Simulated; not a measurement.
**Where V_Al-V_O puts its levels in the gap of Al2O3 (R-3c)**

Aim: at which Fermi levels does V_Al-V_O in Al2O3 (R-3c) change its charge? The model is a cell of 80 host atoms with 1 Al and 1 O taken out.

Program: an electronic-structure code. Level of theory: place-levels on PBEsol runs: charge-transition levels and formation energies with image-charge correction and potential alignment at the atomic sites; PAW set soft_1. Results are calculated unless marked as measured.

**Measured values to reproduce.**

For Al2O3, alpha (corundum) (high-purity reference sample), “Multi-petahertz electron interference in Cr:Al2O3 solid-state material” (2018, pmc:5906618) quotes earlier work: band gap (optical band gap of host from absorption) 8.7 eV [literature value quoted for a high-purity sample; optical absorption edge, temperature …].

## 1. The starting structure

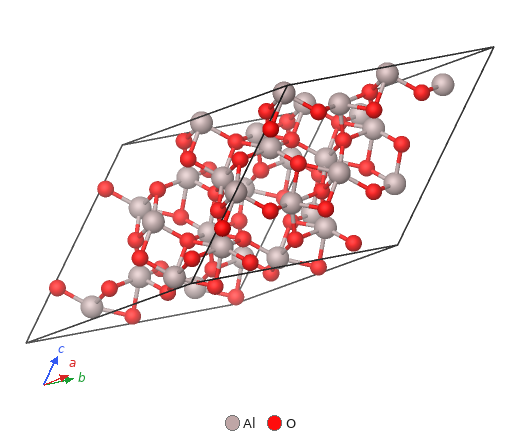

The cell as given, from a free direction (aluminium light grey, oxygen red). Some periodic images of atoms are drawn too.

The cell holds 78 atoms: 31 Al and 47 O. Its edges and angles: a = 10.278 Å, b = 10.278 Å, c = 10.278 Å, α = 55.3°, β = 55.3°, γ = 55.3°. It derives from Al2O3 (space group R-3c). Nearest the centre at fractional (0.526, 0.352, 0.449): O17 at 2.13 Å, O46 at 2.19 Å, Al51 at 2.24 Å, O19 at 2.24 Å, O25 at 2.24 Å, Al40 at 2.47 Å, Al52 at 2.69 Å, O15 at 2.75 Å.

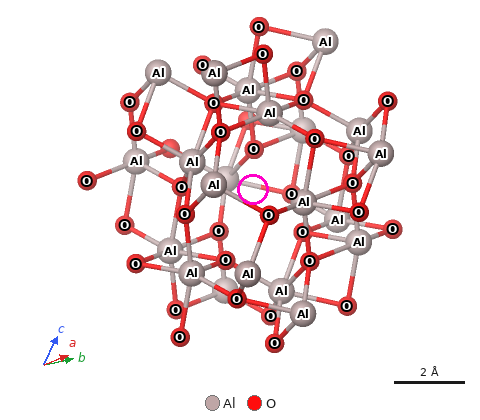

The atoms within 5 Å of the centre. A ring marks the centre wherever it is empty.

The host's dielectric constants go in as inputs: (3.29, 3.29, 3.26) for the electrons alone, (9.66, 9.66, 11.75) with the ions, from a response run on this crystal (DFPT, PBEsol) at that run's own cell.

The cell's shortest repeat is 9.5 Å.

## 2. The runs of each charge state

Levels follow from differences of total energies between charge states, each relaxed by itself.

Each atom starts 0.05 Å or so off its site in a random direction. Forces are taken at one point at (¼, ¼, ¼). The cell holds 2 electrons more than the neutral one, with a uniform background that keeps it neutral on the whole. The electron count is odd, so at least one spin is unpaired; this run locks the moment at 1 μB.

The sampling was tested on the host first: at the k-points planned (1x1x1 shifted 0.25 0.25 0.25) its energy lies 0.004 eV an atom from the dense-mesh value, under the bound of 0.02 eV set for this test; that bounds the host's error, not the defect's.

One state's input; the others differ in charge, spin, start and seed, and in occupations where the table says so.

Contents of qm2_M1.relax/input.yaml:

```yaml
crystal:
  lattice:
    - [4.77330533, 2.75586912, 8.67524507]
    - [-4.77330533, 2.75586912, 8.67524507]
    - [0.0, -5.51173823, 8.67524507]
  atoms:
    - { symbol: Al, position: [0.3239766, 0.3239766, 0.3239766] }
    - { symbol: Al, position: [0.0739766, 0.0739766, 0.0739766] }
[... 7 atom lines left out ...]
    - { symbol: Al, position: [0.3239766, 0.3239766, 0.8239766] }
[... 4 atom lines left out ...]
    - { symbol: O, position: [0.47208415, 0.125, 0.77791585] }
[... 1 atom line left out ...]
    - { symbol: O, position: [0.375, 0.22208415, 0.52791585] }
[... 1 atom line left out ...]
    - { symbol: O, position: [0.27791585, 0.47208415, 0.625] }
[... 4 atom lines left out ...]
    - { symbol: O, position: [0.22208415, 0.52791585, 0.375] }
    - { symbol: O, position: [0.47208415, 0.625, 0.27791585] }
[... 14 atom lines left out ...]
    - { symbol: Al, position: [0.8239766, 0.3239766, 0.3239766] }
[... 2 atom lines left out ...]
    - { symbol: Al, position: [0.6760234, 0.1760234, 0.1760234] }
    - { symbol: O, position: [0.72208415, 0.02791585, 0.375] }
[... 1 atom line left out ...]
    - { symbol: O, position: [0.52791585, 0.375, 0.22208415] }
[... 1 atom line left out ...]
    - { symbol: O, position: [0.77791585, 0.47208415, 0.125] }
[... 2 atom lines left out ...]
    - { symbol: Al, position: [0.5739766, 0.0739766, 0.5739766] }
    - { symbol: Al, position: [0.6760234, 0.1760234, 0.6760234] }
[... 2 atom lines left out ...]
    - { symbol: O, position: [0.52791585, 0.375, 0.72208415] }
    - { symbol: O, position: [0.875, 0.22208415, 0.52791585] }
[... 4 atom lines left out ...]
    - { symbol: Al, position: [0.5739766, 0.5739766, 0.0739766] }
    - { symbol: Al, position: [0.6760234, 0.6760234, 0.1760234] }
    - { symbol: O, position: [0.72208415, 0.52791585, 0.375] }
[... 14 atom lines left out ...]
    - { symbol: O, position: [0.77791585, 0.97208415, 0.625] }
  host:
    repeats: [2, 2, 2]
    atoms:
      - { symbol: Al, position: [0.6479532, 0.6479532, 0.6479532] }
      - { symbol: Al, position: [0.8520468, 0.8520468, 0.8520468] }
      # ... 8 more atoms of the perfect host
total_charge: -2
basis:
  ecutwfc: 420
  xc_grid: 2
hamiltonian:
  xc: pbesol
  pseudopotentials: { kind: paw, paw: { folder: soft_1 }, xc_functional: pbe }
kpoints:
  mp_grid: { grid: [1, 1, 1], shift: [0.25, 0.25, 0.25] }
magnetization:
  spin_polarized: true
  initial_magnetization: 1
  spin_locking: { lock_magnetization: hard }
scf:
  occupations: { method: fixed }
  max_iter: 80
output:
  forces: true
  charged_corrections:
    epsilon: [3.29, 3.29, 3.26]
    static_epsilon: [9.66, 9.66, 11.75]
    defect_position: [0.525512, 0.35197, 0.449054]
relax:
  f_tol: 0.02
  max_steps: 80
  random_displacement: { amplitude: 0.05, seed: 6136 }
checkpoint:
  write: "../qm2_M1.relax.run"
  compress: false
  write_wavefunctions: true
  write_every: 100000
```

Command:

```console
> dft run input.yaml --threads 4 --pin off --max-ram 7536MiB --backend cpu --events-out ev --progress --plain --runs-dir out
```

The relaxed structure is kept and the sampling changed to a 2×2×2 shifted mesh.

The run of this state that the levels use, under PBEsol:

Contents of qm2_M1.point/input.yaml:

```yaml
crystal:
  checkpoint: "../qm2_M1.relax.run"
  host: checkpoint
total_charge: -2
basis:
  ecutwfc: 420
  xc_grid: 2
hamiltonian:
  xc: pbesol
  pseudopotentials: { kind: paw, paw: { folder: soft_1 }, xc_functional: pbe }
kpoints:
  mp_grid: { grid: [2, 2, 2], shift: [0.5, 0.5, 0.5] }
magnetization:
  spin_polarized: true
  initial_magnetization: 1
  spin_locking: { lock_magnetization: hard }
scf:
  occupations: { method: fermi_dirac, width: 0.01 }
  max_iter: 80
output:
  forces: true
  eigenvalues: true
  charged_corrections:
    epsilon: [3.29, 3.29, 3.26]
    static_epsilon: [9.66, 9.66, 11.75]
    defect_position: [0.525512, 0.35197, 0.449054]
  eigenstates: { localisation: true }
  populations: true
  efg: {}
checkpoint:
  read: "../qm2_M1.relax.run"
  write: "../qm2_M1.point.run"
  compress: false
  write_wavefunctions: false
  write_every: 100000
```

Relaxations under PBEsol at one point at (¼, ¼, ¼); times on 4 threads of Arm Neoverse V2, shared host:

| charge | moment (μB) | occupations | outcome | steps | largest displacement against the far atoms (Å) | time |
| --- | --- | --- | --- | --- | --- | --- |
| −2 | 1 | fixed | converged | 6 | 0.22 | 78 s |
| −1 | 0 | fixed | converged | 7 | 0.27 | 51 s |
| −1 | 2 | fixed | converged | 7 | 0.20 | 2.3 min |
| 0 | 1 | fixed | converged | 7 | 0.26 | 2.5 min |
| +1 | 0 | fixed | converged | 6 | 0.26 | 59 s |
| +1 | 2 | fixed | converged | 7 | 0.26 | 2.7 min |

Single points under PBEsol at a 2×2×2 shifted mesh; times on 4 threads of Arm Neoverse V2, shared host:

| charge | moment (μB) | occupations | outcome | time |
| --- | --- | --- | --- | --- |
| −2 | 1 | fermi-dirac | converged | 1.9 min |
| −1 | 0 | fermi-dirac | converged | 52 s |
| −1 | 2 | fermi-dirac | converged | 2.5 min |
| 0 | 1 | fermi-dirac | converged | 2.4 min |
| +1 | 0 | fermi-dirac | converged | 75 s |
| +1 | 2 | fermi-dirac | converged | 2.7 min |

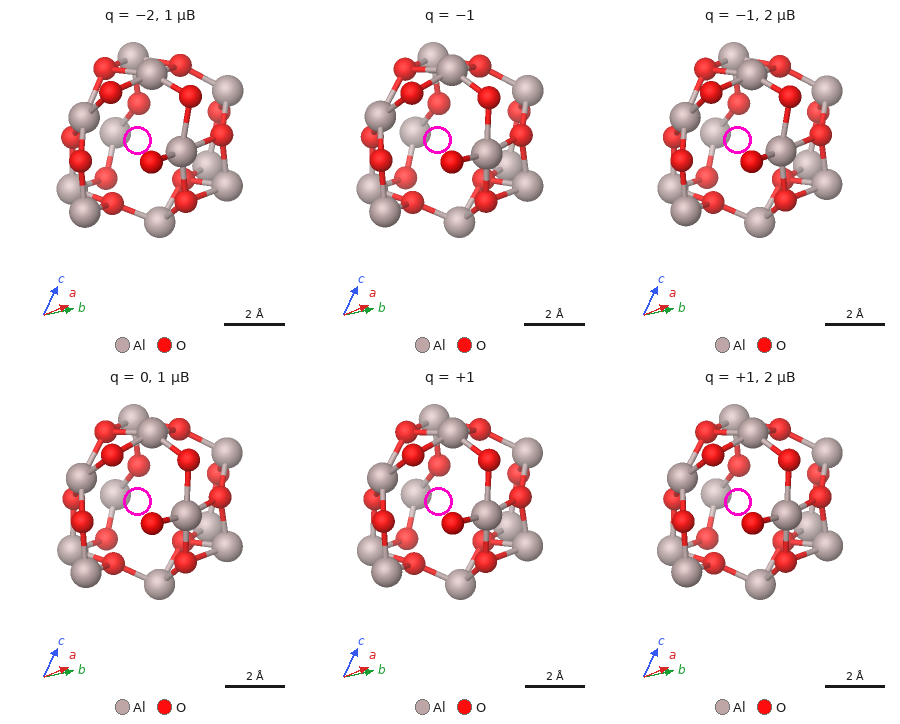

The structures near the centre after relaxation with PBEsol, by charge. A ring marks the centre wherever it is empty.

Distances (Å) from the ideal centre to the nearest atoms after relaxation with PBEsol:

| charge | moment (μB) | 1. | 2. | 3. | 4. | 5. | 6. |
| --- | --- | --- | --- | --- | --- | --- | --- |
| −2 | 1 | Al 2.24 | O 2.25 | O 2.30 | O 2.36 | O 2.37 | Al 2.49 |
| −1 | 0 | O 2.26 | O 2.27 | Al 2.35 | O 2.36 | O 2.37 | O 2.66 |
| −1 | 2 | O 2.24 | Al 2.24 | O 2.30 | O 2.38 | O 2.39 | Al 2.49 |
| 0 | 1 | O 2.24 | O 2.27 | Al 2.35 | O 2.38 | O 2.38 | O 2.66 |
| +1 | 0 | O 2.25 | O 2.29 | Al 2.36 | O 2.39 | O 2.40 | O 2.65 |
| +1 | 2 | O 2.24 | O 2.27 | Al 2.36 | O 2.40 | O 2.40 | O 2.66 |

(Continued in part 2 of 2.)

[Logs are printed without paths, hosts, clocks, repeated set-up lines and the standing remarks that a program may print on its own settings, such as how far it seeks lower states.]

[Hosts, paths, dates, database ids (printed as entryN), source tags and the programs' standing remarks are cut or masked in the printed files.]

[Where a table of states has a column of steps, it counts the stored structures, which are thinned; the runs took as many ionic steps or more.]

[A defect's name tells the site on which it was built; relaxed atoms can leave that site.]

[For some hosts the program warned that the k-mesh of the response run may be too coarse for force constants and the static dielectric constant; such warnings are not shown here.]
